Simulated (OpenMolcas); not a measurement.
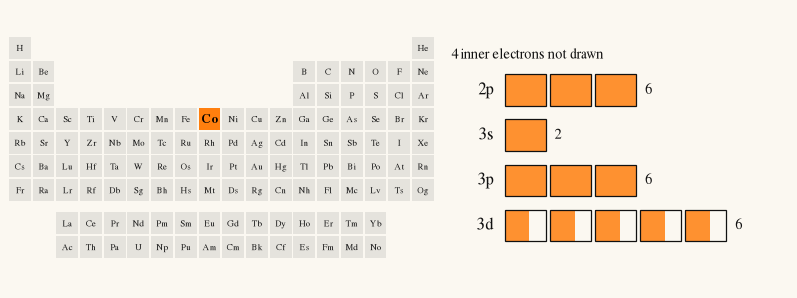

Left, the place of cobalt in the periodic table; right, the outer shells of the leading configuration of the lowest level: a box for each of the 2l + 1 orbitals, shaded by the share of the shell that is filled, with the electron count at the right.

Multiconfigurational calculation: Co³⁺ (part 1 of 2)

System: Co³⁺, among 5 point charges of −2 e at 1.89 Å, square pyramid (C4v), axial distortion 1.17, whose field is part of the energies.
Method: state-averaged CASSCF, active space 6 electrons in the shell 3d, basis ANO-RCC-VTZP, DKH2 scalar Hamiltonian, spin-orbit coupling by RASSI with atomic mean-field integrals (OpenMolcas).

## Log (extracts)
```
--- SEWARD ---
Basis set label: CO.ANO-RCC...6S5P3D2F1G.

      Electronic valence basis set:
      ------------------
      Associated Effective Charge  27.000000 au
      Associated Actual Charge     27.000000 au
      Nuclear Model: Point charge

      Shell  nPrim  nBasis  Cartesian Spherical Contaminant
         s      21       6        X
         p      15       5        X
         d      10       3                 X
         f       6       2                 X
         g       4       1                 X
                  Relativistic Douglas-Kroll-Hess integrals:
                    - DKH order of Hamiltonian: 2
                    - DKH order of Properties : 0
                  Atomic mean-field integrals
--- RASSCF ---
Wave function specifications:
      -----------------------------

      Number of closed shell electrons          18
      Number of electrons in active shells       6
      Max number of holes in RAS1 space          0
      Max nr of electrons in RAS3 space          0
      Number of inactive orbitals                9
      Number of active orbitals                  5
      Number of secondary orbitals              45
      Spin quantum number                      2.0
      State symmetry                             1
Orbital specifications:
      -----------------------

      Symmetry species                           1
                                                 a
      Frozen orbitals                            0
      Inactive orbitals                          9
      Active orbitals                            5
      RAS1 orbitals                              0
      RAS2 orbitals                              5
      RAS3 orbitals                              0
      Secondary orbitals                        45
      Deleted orbitals                           0
      Number of basis functions                 59
      Number of CSFs                             5
      Number of root(s) required                 5
      Iter CI   SX   CI       RASSCF       Energy    max ROT     max BLB   max BLB  Level Ln srch  Step   QN
          iter iter root      energy       change     param      element    value   shift minimum  type update
 Nr of preliminary CI iterations:   1
      Total energies have been shifted. Add                -1000.00 au
        1   1   13    0  -397.67228909    0.00E+00  -1.71E-01*  14  31 1  5.45E-01*  0.17   0.00    SX    NO
        2   1   14    0  -397.97357280   -3.01E-01* -4.52E-02    9  23 1  3.33E-01*  0.61   0.00    SX    NO
        3   1   15    0  -398.01756028   -4.40E-02* -2.39E-02    7  21 1 -9.21E-02*  0.42   0.00    SX    NO
        4   1   14    0  -398.02347259   -5.91E-03* -1.11E-02    9  23 1  5.01E-02*  0.50   0.00    SX    NO
        5   1   13    0  -398.02481518   -1.34E-03*  3.11E-03    7  21 1 -2.19E-02*  0.46   0.71    QN   YES
        6   1   12    0  -398.02515192   -3.37E-04* -5.09E-03   12  15 1 -2.20E-03*  0.47   1.10    QN   YES
        7   1   11    0  -398.02518041   -2.85E-05* -5.88E-03   12  15 1 -1.01E-03*  0.47   2.17    LS   YES
        8   1   12    0  -398.02519203   -1.16E-05* -4.63E-03    7  21 1  2.13E-03*  0.47   1.02    QN   YES
        9   1   11    0  -398.02520307   -1.10E-05* -6.58E-03   12  16 1 -7.56E-04*  0.47   2.45    LS   YES
       10   1   12    0  -398.02520912   -6.05E-06*  4.24E-03    9  23 1 -1.60E-03*  0.47   1.02    QN   YES
       11   1   11    0  -398.02521519   -6.07E-06*  5.99E-03    9  23 1 -9.34E-04*  0.47   2.44    LS   YES
       12   1    9    0  -398.02521840   -3.20E-06*  1.73E-04   14  31 1  3.36E-04*  0.47   1.02    QN   YES
       13   1    9    0  -398.02521856   -1.63E-07* -1.05E-04   14  31 1  5.32E-05   0.47   1.27    QN   YES
       14   1    6    0  -398.02521857   -1.48E-08*  1.09E-05   13  30 1 -1.09E-05   0.47   1.07    QN   YES
       15   1    4    0  -398.02521857   -3.02E-10  -3.01E-06   14  31 1 -2.25E-06   0.47   1.16    QN   YES
      Convergence after 15 iterations
       16   1    4    0  -398.02521857   -1.39E-11  -3.01E-06    8  22 1 -4.67E-07   0.47   1.16    QN   YES
      Natural orbitals and occupation numbers for root  1
      sym 1:   2.000000   1.000000   1.000000   1.000000   1.000000
      Natural orbitals and occupation numbers for root  2
      sym 1:   1.000000   2.000000   1.000000   1.000000   1.000000
      Natural orbitals and occupation numbers for root  3
      sym 1:   1.000000   2.000000   1.000000   1.000000   1.000000
::    RASSCF root number  1 Total energy:  -1398.04719978
::    RASSCF root number  2 Total energy:  -1398.03915669
::    RASSCF root number  3 Total energy:  -1398.03915669
::    RASSCF root number  4 Total energy:  -1398.01050220
::    RASSCF root number  5 Total energy:  -1397.99007751
--- RASSCF ---
Wave function specifications:
      -----------------------------

      Number of closed shell electrons          18
      Number of electrons in active shells       6
      Max number of holes in RAS1 space          0
      Max nr of electrons in RAS3 space          0
      Number of inactive orbitals                9
      Number of active orbitals                  5
      Number of secondary orbitals              45
      Spin quantum number                      1.0
      State symmetry                             1
Orbital specifications:
      -----------------------

      Symmetry species                           1
                                                 a
      Frozen orbitals                            0
      Inactive orbitals                          9
      Active orbitals                            5
      RAS1 orbitals                              0
      RAS2 orbitals                              5
      RAS3 orbitals                              0
      Secondary orbitals                        45
      Deleted orbitals                           0
      Number of basis functions                 59
      Number of CSFs                            45
      Number of root(s) required                45
      Iter CI   SX   CI       RASSCF       Energy    max ROT     max BLB   max BLB  Level Ln srch  Step   QN
          iter iter root      energy       change     param      element    value   shift minimum  type update
 Nr of preliminary CI iterations:   1
      Total energies have been shifted. Add                -1000.00 au
        1   1   15    0  -397.84721333    0.00E+00  -1.04E-02   14  31 1 -2.25E-02*  0.46   0.00    SX    NO
        2   1   15    0  -397.84809907   -8.86E-04* -7.72E-03    7  23 1 -1.92E-02*  0.43   0.00    SX    NO
        3   1   14    0  -397.84837009   -2.71E-04*  1.07E-02    7  23 1  3.69E-03*  0.44   0.00    SX    NO
        4   1   14    0  -397.84858335   -2.13E-04* -9.51E-03    7  23 1 -5.08E-03*  0.43   0.00    SX    NO
        5   1   13    0  -397.84879529   -2.12E-04* -1.00E-01*  10  17 1  1.77E-03*  0.42   2.50    QN   YES
        6   1   14    0  -397.84883561   -4.03E-05* -3.46E-02    9  39 1 -7.93E-03*  0.32   0.59    LS   YES
        7   1   12    0  -397.84962245   -7.87E-04* -3.53E-03    9  39 1 -4.31E-03*  0.36   1.18    QN   YES
        8   1   11    0  -397.84966097   -3.85E-05* -1.35E-03    8  21 1  1.04E-03*  0.37   1.33    QN   YES
        9   1    9    0  -397.84966401   -3.04E-06* -9.86E-05   10  29 1  1.09E-04*  0.37   1.05    QN   YES
       10   1    8    0  -397.84966405   -4.30E-08*  2.50E-05    7  20 1 -3.55E-05   0.37   1.29    QN   YES
       11   1    7    0  -397.84966405   -5.08E-09   9.46E-06    7  26 1 -4.92E-06   0.37   1.10    QN   YES
      Convergence after 11 iterations
       12   1    7    0  -397.84966405   -2.13E-10   9.46E-06   14  31 1  2.04E-06   0.37   1.10    QN   YES
      Natural orbitals and occupation numbers for root  1
      sym 1:   1.775103   1.946471   1.000328   1.000329   0.277769
      Natural orbitals and occupation numbers for root  2
      sym 1:   1.859023   1.747393   1.053113   0.996826   0.343645
      Natural orbitals and occupation numbers for root  3
      sym 1:   1.859021   1.053114   0.996826   1.747393   0.343646
::    RASSCF root number  1 Total energy:  -1397.93412164
::    RASSCF root number  2 Total energy:  -1397.93172758
::    RASSCF root number  3 Total energy:  -1397.93172753
::    RASSCF root number  4 Total energy:  -1397.92713650
::    RASSCF root number  5 Total energy:  -1397.92676910
::    RASSCF root number  6 Total energy:  -1397.92548777
::    RASSCF root number  7 Total energy:  -1397.92548771
::    RASSCF root number  8 Total energy:  -1397.91740924
::    RASSCF root number  9 Total energy:  -1397.91612223
::    RASSCF root number 10 Total energy:  -1397.91612221
::    RASSCF root number 11 Total energy:  -1397.91143433
::    RASSCF root number 12 Total energy:  -1397.91100613
::    RASSCF root number 13 Total energy:  -1397.90857268
::    RASSCF root number 14 Total energy:  -1397.90857263
::    RASSCF root number 15 Total energy:  -1397.90621981
::    RASSCF root number 16 Total energy:  -1397.90399793
::    RASSCF root number 17 Total energy:  -1397.90399788
::    RASSCF root number 18 Total energy:  -1397.90056358
::    RASSCF root number 19 Total energy:  -1397.89337912
::    RASSCF root number 20 Total energy:  -1397.88892362
::    RASSCF root number 21 Total energy:  -1397.88892360
::    RASSCF root number 22 Total energy:  -1397.88250376
::    RASSCF root number 23 Total energy:  -1397.87989005
::    RASSCF root number 24 Total energy:  -1397.87645321
::    RASSCF root number 25 Total energy:  -1397.87645315
::    RASSCF root number 26 Total energy:  -1397.86509927
::    RASSCF root number 27 Total energy:  -1397.86333001
::    RASSCF root number 28 Total energy:  -1397.86268974
::    RASSCF root number 29 Total energy:  -1397.86268972
::    RASSCF root number 30 Total energy:  -1397.85989648
--- RASSCF ---
Wave function specifications:
      -----------------------------

      Number of closed shell electrons          18
      Number of electrons in active shells       6
      Max number of holes in RAS1 space          0
      Max nr of electrons in RAS3 space          0
      Number of inactive orbitals                9
      Number of active orbitals                  5
      Number of secondary orbitals              45
      Spin quantum number                      0.0
      State symmetry                             1
Orbital specifications:
      -----------------------

      Symmetry species                           1
                                                 a
      Frozen orbitals                            0
      Inactive orbitals                          9
      Active orbitals                            5
      RAS1 orbitals                              0
      RAS2 orbitals                              5
      RAS3 orbitals                              0
      Secondary orbitals                        45
      Deleted orbitals                           0
      Number of basis functions                 59
      Number of CSFs                            50
      Number of root(s) required                50
      Iter CI   SX   CI       RASSCF       Energy    max ROT     max BLB   max BLB  Level Ln srch  Step   QN
          iter iter root      energy       change     param      element    value   shift minimum  type update
 Nr of preliminary CI iterations:   1
      Total energies have been shifted. Add                -1000.00 au
        1   1   14    0  -397.76314179    0.00E+00  -1.31E-02   14  31 1 -8.92E-03*  0.37   0.00    SX    NO
        2   1   13    0  -397.76337348   -2.32E-04*  3.06E-03    7  23 1 -1.61E-02*  0.34   0.00    SX    NO
        3   1   13    0  -397.76343567   -6.22E-05*  7.24E-03    7  23 1  8.40E-03*  0.36   0.00    SX    NO
        4   1   13    0  -397.76346814   -3.25E-05* -3.43E-03    7  23 1 -8.97E-03*  0.34   0.00    SX    NO
        5   1   12    0  -397.76348541   -1.73E-05* -1.54E-03    7  23 1  6.72E-03*  0.35   0.55    LS   YES
        6   1   11    0  -397.76352322   -3.78E-05* -9.88E-04    7  20 1  3.38E-04*  0.35   1.01    QN   YES
        7   1   10    0  -397.76352560   -2.38E-06* -1.40E-03    7  20 1  2.05E-04*  0.35   2.43    LS   YES
        8   1    9    0  -397.76352687   -1.27E-06* -3.22E-05   13  28 1  9.32E-05   0.34   1.01    QN   YES
        9   1    7    0  -397.76352690   -2.31E-08* -5.63E-06    7  23 1  2.03E-05   0.34   1.13    QN   YES
       10   1    6    0  -397.76352690   -9.41E-10  -2.32E-06    7  23 1  3.65E-06   0.34   1.18    QN   YES
      Convergence after 10 iterations
       11   1    6    0  -397.76352690   -5.16E-11  -2.32E-06    7  23 1 -6.25E-07   0.34   1.18    QN   YES
      Natural orbitals and occupation numbers for root  1
      sym 1:   1.355568   1.006008   1.006003   1.977971   0.654450
      Natural orbitals and occupation numbers for root  2
      sym 1:   1.260819   1.002703   0.743448   1.990315   1.002714
      Natural orbitals and occupation numbers for root  3
      sym 1:   1.727230   0.997699   1.250019   1.610349   0.414703
::    RASSCF root number  1 Total energy:  -1397.88076497
::    RASSCF root number  2 Total energy:  -1397.88026291
::    RASSCF root number  3 Total energy:  -1397.87822431
::    RASSCF root number  4 Total energy:  -1397.87822422
::    RASSCF root number  5 Total energy:  -1397.86961716
::    RASSCF root number  6 Total energy:  -1397.86521905
::    RASSCF root number  7 Total energy:  -1397.86521898
::    RASSCF root number  8 Total energy:  -1397.86188213
::    RASSCF root number  9 Total energy:  -1397.86112459
::    RASSCF root number 10 Total energy:  -1397.85821710
::    RASSCF root number 11 Total energy:  -1397.85812961
::    RASSCF root number 12 Total energy:  -1397.85812921
::    RASSCF root number 13 Total energy:  -1397.85657160
::    RASSCF root number 14 Total energy:  -1397.84281619
::    RASSCF root number 15 Total energy:  -1397.84001016
::    RASSCF root number 16 Total energy:  -1397.84001015
::    RASSCF root number 17 Total energy:  -1397.83883215
::    RASSCF root number 18 Total energy:  -1397.83709907
::    RASSCF root number 19 Total energy:  -1397.83538918
::    RASSCF root number 20 Total energy:  -1397.83335069
::    RASSCF root number 21 Total energy:  -1397.83335044
::    RASSCF root number 22 Total energy:  -1397.83089533
::    RASSCF root number 23 Total energy:  -1397.82879996
::    RASSCF root number 24 Total energy:  -1397.82196875
::    RASSCF root number 25 Total energy:  -1397.81640460
::    RASSCF root number 26 Total energy:  -1397.80122299
::    RASSCF root number 27 Total energy:  -1397.80122278
::    RASSCF root number 28 Total energy:  -1397.79465448
::    RASSCF root number 29 Total energy:  -1397.79465442
::    RASSCF root number 30 Total energy:  -1397.76922314
```

(Continued in part 2.) Outcome of the run: converged.

Cost: the OpenMolcas run behind this took 20 s on one thread of AMD EPYC 9R45 (Zen 5). Launch command: `OMP_NUM_THREADS=1 MOLCAS_MEM=1689 MOLCAS_PROJECT=a pymolcas a.inp > a.log`. The host was shared with other jobs.
